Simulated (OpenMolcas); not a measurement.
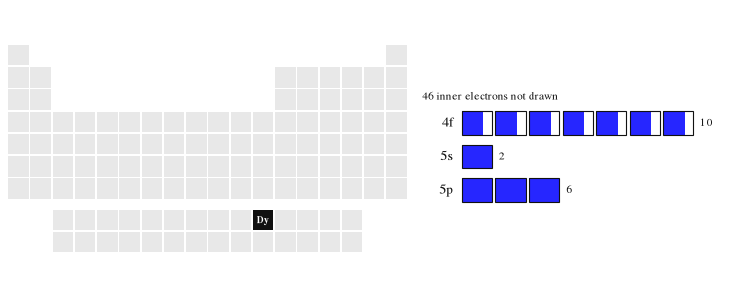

Left, the place of dysprosium in the periodic table; right, the outer shells of the leading configuration of the lowest level: a box for each of the 2l + 1 orbitals, shaded by the share of the shell that is filled, with the electron count at the right.

Multiconfigurational calculation: Dy²⁺ (part 1 of 2)

System: Dy²⁺, among 8 point charges of −2 e at 2.43 Å, cube (Oh), whose field is part of the energies.
Method: state-averaged CASSCF, active space 10 electrons in the shell 4f, basis ANO-RCC-VDZP, DKH2 scalar Hamiltonian, spin-orbit coupling by RASSI with atomic mean-field integrals (OpenMolcas).

Key numbers:

- outcome: converged
- energy of the lowest spin-free term: −12152.74400 hartree
- energy of the lowest spin-orbit level: −12152.77380 hartree
- largest spread among components of a term: 0.4 cm⁻¹
- hardware: 1 thread of Arm Neoverse V2, 112 GiB of memory available, shared host
- wall time: 63 s

Remarks:

Without dynamic correlation the splittings between terms come out too large, often by 20 to 50 %. Limits: high states of lower spin left out of the spin-orbit mixing; point charges have no covalency; spin-free states above about 43,000 cm⁻¹ are left out of the spin-orbit step.

Input file:
```
&GATEWAY
Coord
1

Dy 0.0 0.0 0.0
Basis=ANO-RCC-VDZP
Group=XYZ
NoMove
AngMom=0.0 0.0 0.0
AMFI
XField
4 Angstrom 0
1.402961 1.402961 1.402961 -2.000000
1.402961 1.402961 -1.402961 -2.000000
1.402961 -1.402961 1.402961 -2.000000
1.402961 -1.402961 -1.402961 -2.000000
&SEWARD
&RASSCF
FileOrb=start.orb
Symmetry=1
Spin=5
nActEl=10 0 0
Inactive=15 12
Ras2=0 7
CIRoot=35 35 1
SDav=35
CIMx=300
Iter=120 100
PrWF=0.3
OrbListing=Nothing
MaxOrb=0
>>> COPY $Project.JobIph JOB001
&RASSCF
FileOrb=start.orb
Symmetry=1
Spin=3
nActEl=10 0 0
Inactive=15 12
Ras2=0 7
CIRoot=162 162 1
SDav=210
CIMx=300
Iter=120 100
PrWF=0.3
OrbListing=Nothing
MaxOrb=0
CIOnly
>>> COPY $Project.JobIph JOB002
&RASSCF
FileOrb=start.orb
Symmetry=1
Spin=1
nActEl=10 0 0
Inactive=15 12
Ras2=0 7
CIRoot=162 162 1
SDav=196
CIMx=300
Iter=120 100
PrWF=0.3
OrbListing=Nothing
MaxOrb=0
CIOnly
>>> COPY $Project.JobIph JOB003
&RASSI
NrOfJobIphs=3 32 106 31
1 2 3 4 5 6 7 8 9 10 11 12 13 14 15 16 17 18 19 20 21 22 23 24 25 26 27
28 29 30 31 32
1 2 3 4 5 6 7 8 9 10 11 12 13 14 15 16 17 18 19 20 21 22 23 24 25 26 27
28 29 30 31 32 33 34 35 36 37 38 39 40 41 42 43 44 45 46 47 48 49 50 51
52 53 54 55 56 57 58 59 60 61 62 63 64 65 66 67 68 69 70 71 72 73 74 75
76 77 78 79 80 81 82 83 84 85 86 87 88 89 90 91 92 93 94 95 96 97 98 99
100 101 102 103 104 105 106
1 2 3 4 5 6 7 8 9 10 11 12 13 14 15 16 17 18 19 20 21 22 23 24 25 26 27
28 29 30 31
IphNames
JOB001
JOB002
JOB003
EJob
SpinOrbit
DIPRint=1.0
SOCoupling=1000.0
Subsets=2
Property=9
'ANGMOM' 1 'ANGMOM' 2 'ANGMOM' 3 'MLTPL  1' 1 'MLTPL  1' 2 'MLTPL  1' 3
'AMFI' 1 'AMFI' 2 'AMFI' 3
SOProperty=3
'ANGMOM' 1 'ANGMOM' 2 'ANGMOM' 3
```

The file start.orb holds starting orbitals from an earlier step. A driver script formed the levels outside the program, from RASSI's spin-orbit matrix and the active-space energies, averaged over the components of each term or state.

Command:
```bash
OMP_NUM_THREADS=1 MOLCAS_MEM=2252 MOLCAS_PROJECT=a pymolcas a.inp > a.log  # once for each step of the input, in one work folder
```

The program's output (extracts):
```
--- SEWARD ---
Basis set label: DY.ANO-RCC...7S6P4D2F1G.

      Electronic valence basis set:
      ------------------
      Associated Effective Charge  66.000000 au
      Associated Actual Charge     66.000000 au
      Nuclear Model: Point charge

      Shell  nPrim  nBasis  Cartesian Spherical Contaminant
         s      25       7        X
         p      22       6        X
         d      15       4                 X
         f      11       2                 X
         g       4       1                 X
                  Relativistic Douglas-Kroll-Hess integrals:
                    - DKH order of Hamiltonian: 2
                    - DKH order of Properties : 0
                  Atomic mean-field integrals
--- RASSCF ---
Wave function specifications:
      -----------------------------

      Number of closed shell electrons          54
      Number of electrons in active shells      10
      Max number of holes in RAS1 space          0
      Max nr of electrons in RAS3 space          0
      Number of inactive orbitals               27
      Number of active orbitals                  7
      Number of secondary orbitals              34
      Spin quantum number                      2.0
      State symmetry                             1
Orbital specifications:
      -----------------------

      Symmetry species                           1   2
                                                ag  au
      Frozen orbitals                            0   0
      Inactive orbitals                         15  12
      Active orbitals                            0   7
      RAS1 orbitals                              0   0
      RAS2 orbitals                              0   7
      RAS3 orbitals                              0   0
      Secondary orbitals                        21  13
      Deleted orbitals                           0   0
      Number of basis functions                 36  32
      Number of CSFs                            35
      Number of root(s) required                35
      Iter CI   SX   CI       RASSCF       Energy    max ROT     max BLB   max BLB  Level Ln srch  Step   QN
          iter iter root      energy       change     param      element    value   shift minimum  type update
 Nr of preliminary CI iterations:   1
      Total energies have been shifted. Add               -12000.00 au
        1   1   12    0  -152.65195830    0.00E+00  -3.11E-02   16  29 2 -1.13E-01*  0.09   0.00    SX    NO
        2   1   10    0  -152.64864373    3.31E-03*  3.50E-02   14  27 2  1.35E-01*  0.00   0.00    SX    NO
        3   1   10    0  -152.63708183    1.16E-02* -4.32E-02   18  31 2 -1.65E-01*  0.15   0.00    SX    NO
        4   1   10    0  -152.62361740    1.35E-02* -5.19E-02   18  31 2  2.02E-01*  0.00   0.00    SX    NO
        5   1   10    0  -152.60279020    2.08E-02* -3.37E-02   18  31 2 -2.37E-01*  0.21   0.45    SX   YES
        6   1   10    0  -152.66617138   -6.34E-02*  5.79E-03   14  27 2  4.37E-02*  0.00   0.85    QN   YES
        7   1    9    0  -152.66828720   -2.12E-03* -3.35E-03   18  31 2 -5.36E-03*  0.01   0.89    QN   YES
        8   1    8    0  -152.66832983   -4.26E-05* -8.52E-04   16  25 2  5.05E-04*  0.01   0.94    QN   YES
        9   1    8    0  -152.66833076   -9.39E-07* -1.45E-04   16  29 2  1.28E-04*  0.01   0.84    QN   YES
       10   1    6    0  -152.66833081   -4.93E-08* -6.14E-06   16  25 2  6.98E-06   0.01   1.01    QN   YES
       11   1    4    0  -152.66833081   -2.00E-10  -8.73E-07   16  25 2  1.84E-06   0.01   1.29    QN   YES
      Convergence after 11 iterations
       12   1    4    0  -152.66833081   -4.73E-11  -8.73E-07   16  25 2  1.09E-07   0.01   1.29    QN   YES
      Natural orbitals and occupation numbers for root  1
      sym 2:   1.432053   1.195694   1.502716   1.502716   1.432053   1.432053   1.502716
      Natural orbitals and occupation numbers for root  2
      sym 2:   1.501529   1.222008   1.677735   1.535650   1.371704   1.205975   1.485399
      Natural orbitals and occupation numbers for root  3
      sym 2:   1.539792   1.075091   1.793470   1.625748   1.186201   1.437053   1.342646
::    RASSCF root number  1 Total energy: -12152.74400355
::    RASSCF root number  2 Total energy: -12152.74377164
::    RASSCF root number  3 Total energy: -12152.74377164
::    RASSCF root number  4 Total energy: -12152.74377164
::    RASSCF root number  5 Total energy: -12152.74356195
::    RASSCF root number  6 Total energy: -12152.74356195
::    RASSCF root number  7 Total energy: -12152.74356195
::    RASSCF root number  8 Total energy: -12152.74339768
::    RASSCF root number  9 Total energy: -12152.74213534
::    RASSCF root number 10 Total energy: -12152.74213534
::    RASSCF root number 11 Total energy: -12152.74213534
::    RASSCF root number 12 Total energy: -12152.74208485
::    RASSCF root number 13 Total energy: -12152.74208485
::    RASSCF root number 14 Total energy: -12152.66976500
::    RASSCF root number 15 Total energy: -12152.66841523
::    RASSCF root number 16 Total energy: -12152.66841523
::    RASSCF root number 17 Total energy: -12152.66841523
::    RASSCF root number 18 Total energy: -12152.66840514
::    RASSCF root number 19 Total energy: -12152.66784471
::    RASSCF root number 20 Total energy: -12152.66784471
::    RASSCF root number 21 Total energy: -12152.66784471
::    RASSCF root number 22 Total energy: -12152.62712521
::    RASSCF root number 23 Total energy: -12152.62662006
::    RASSCF root number 24 Total energy: -12152.62662006
::    RASSCF root number 25 Total energy: -12152.62662006
::    RASSCF root number 26 Total energy: -12152.62630101
::    RASSCF root number 27 Total energy: -12152.62630101
::    RASSCF root number 28 Total energy: -12152.62354860
::    RASSCF root number 29 Total energy: -12152.62354860
::    RASSCF root number 30 Total energy: -12152.62354860
--- RASSCF ---
Wave function specifications:
      -----------------------------

      Number of closed shell electrons          54
      Number of electrons in active shells      10
      Max number of holes in RAS1 space          0
      Max nr of electrons in RAS3 space          0
      Number of inactive orbitals               27
      Number of active orbitals                  7
      Number of secondary orbitals              34
      Spin quantum number                      1.0
      State symmetry                             1
Orbital specifications:
      -----------------------

      Symmetry species                           1   2
                                                ag  au
      Frozen orbitals                            0   0
      Inactive orbitals                         15  12
      Active orbitals                            0   7
      RAS1 orbitals                              0   0
      RAS2 orbitals                              0   7
      RAS3 orbitals                              0   0
      Secondary orbitals                        21  13
      Deleted orbitals                           0   0
      Number of basis functions                 36  32
      Number of CSFs                           210
      Number of root(s) required               162
      Iter CI   SX   CI       RASSCF       Energy    max ROT     max BLB   max BLB  Level Ln srch  Step   QN
          iter iter root      energy       change     param      element    value   shift minimum  type update
 Nr of preliminary CI iterations:   1
        1   1    0    0-12152.56720019    0.00E+00   0.00E+00   13  26 2 -9.70E-03*  0.00   0.00    SX    NO
      Natural orbitals and occupation numbers for root  1
      sym 2:   1.438309   1.406877   1.440510   1.411623   1.439967   1.425818   1.436895
      Natural orbitals and occupation numbers for root  2
      sym 2:   1.444613   1.406420   1.444441   1.438213   1.417539   1.439383   1.409391
      Natural orbitals and occupation numbers for root  3
      sym 2:   1.417744   1.406420   1.409357   1.438086   1.444652   1.439256   1.444484
::    RASSCF root number  1 Total energy: -12152.65465289
::    RASSCF root number  2 Total energy: -12152.65465289
::    RASSCF root number  3 Total energy: -12152.65465289
::    RASSCF root number  4 Total energy: -12152.65460638
::    RASSCF root number  5 Total energy: -12152.65460638
::    RASSCF root number  6 Total energy: -12152.65456107
::    RASSCF root number  7 Total energy: -12152.65456107
::    RASSCF root number  8 Total energy: -12152.65456107
::    RASSCF root number  9 Total energy: -12152.65443802
::    RASSCF root number 10 Total energy: -12152.65430559
::    RASSCF root number 11 Total energy: -12152.65430559
::    RASSCF root number 12 Total energy: -12152.65430559
::    RASSCF root number 13 Total energy: -12152.65427759
::    RASSCF root number 14 Total energy: -12152.65427759
::    RASSCF root number 15 Total energy: -12152.65427759
::    RASSCF root number 16 Total energy: -12152.63046899
::    RASSCF root number 17 Total energy: -12152.63046899
::    RASSCF root number 18 Total energy: -12152.63046899
::    RASSCF root number 19 Total energy: -12152.63046033
::    RASSCF root number 20 Total energy: -12152.63046033
::    RASSCF root number 21 Total energy: -12152.62959519
::    RASSCF root number 22 Total energy: -12152.62959519
::    RASSCF root number 23 Total energy: -12152.62959519
::    RASSCF root number 24 Total energy: -12152.62900940
::    RASSCF root number 25 Total energy: -12152.62900940
::    RASSCF root number 26 Total energy: -12152.62900940
::    RASSCF root number 27 Total energy: -12152.62072177
::    RASSCF root number 28 Total energy: -12152.62072177
::    RASSCF root number 29 Total energy: -12152.62072177
::    RASSCF root number 30 Total energy: -12152.62067317
--- RASSCF ---
Wave function specifications:
      -----------------------------

      Number of closed shell electrons          54
      Number of electrons in active shells      10
      Max number of holes in RAS1 space          0
      Max nr of electrons in RAS3 space          0
      Number of inactive orbitals               27
      Number of active orbitals                  7
      Number of secondary orbitals              34
      Spin quantum number                      0.0
      State symmetry                             1
Orbital specifications:
      -----------------------

      Symmetry species                           1   2
                                                ag  au
      Frozen orbitals                            0   0
      Inactive orbitals                         15  12
      Active orbitals                            0   7
      RAS1 orbitals                              0   0
      RAS2 orbitals                              0   7
      RAS3 orbitals                              0   0
      Secondary orbitals                        21  13
      Deleted orbitals                           0   0
      Number of basis functions                 36  32
      Number of CSFs                           196
      Number of root(s) required               162
      Iter CI   SX   CI       RASSCF       Energy    max ROT     max BLB   max BLB  Level Ln srch  Step   QN
          iter iter root      energy       change     param      element    value   shift minimum  type update
 Nr of preliminary CI iterations:   1
        1   1    0    0-12152.49207854    0.00E+00   0.00E+00   16  29 2 -1.68E-02*  0.00   0.00    SX    NO
      Natural orbitals and occupation numbers for root  1
      sym 2:   1.644477   1.054018   1.264095   1.357197   1.665847   1.754217   1.260150
      Natural orbitals and occupation numbers for root  2
      sym 2:   1.345535   1.054017   1.783730   1.266663   1.614378   1.655745   1.279933
      Natural orbitals and occupation numbers for root  3
      sym 2:   1.278481   1.054017   1.617580   1.265749   1.781607   1.655689   1.346877
::    RASSCF root number  1 Total energy: -12152.60071235
::    RASSCF root number  2 Total energy: -12152.60071235
::    RASSCF root number  3 Total energy: -12152.60071235
::    RASSCF root number  4 Total energy: -12152.60064951
::    RASSCF root number  5 Total energy: -12152.60059853
::    RASSCF root number  6 Total energy: -12152.60059853
::    RASSCF root number  7 Total energy: -12152.60059853
::    RASSCF root number  8 Total energy: -12152.60056192
::    RASSCF root number  9 Total energy: -12152.60056192
::    RASSCF root number 10 Total energy: -12152.59993173
::    RASSCF root number 11 Total energy: -12152.59993173
::    RASSCF root number 12 Total energy: -12152.59993173
::    RASSCF root number 13 Total energy: -12152.59981166
::    RASSCF root number 14 Total energy: -12152.59981166
::    RASSCF root number 15 Total energy: -12152.59979787
::    RASSCF root number 16 Total energy: -12152.59979787
::    RASSCF root number 17 Total energy: -12152.59979787
::    RASSCF root number 18 Total energy: -12152.58521426
::    RASSCF root number 19 Total energy: -12152.58521426
::    RASSCF root number 20 Total energy: -12152.58340312
::    RASSCF root number 21 Total energy: -12152.58340312
::    RASSCF root number 22 Total energy: -12152.58340312
::    RASSCF root number 23 Total energy: -12152.57313440
::    RASSCF root number 24 Total energy: -12152.57313440
::    RASSCF root number 25 Total energy: -12152.57313440
::    RASSCF root number 26 Total energy: -12152.57108000
::    RASSCF root number 27 Total energy: -12152.57108000
::    RASSCF root number 28 Total energy: -12152.57071519
::    RASSCF root number 29 Total energy: -12152.57071519
::    RASSCF root number 30 Total energy: -12152.57071519
```

(Continued in part 2.)
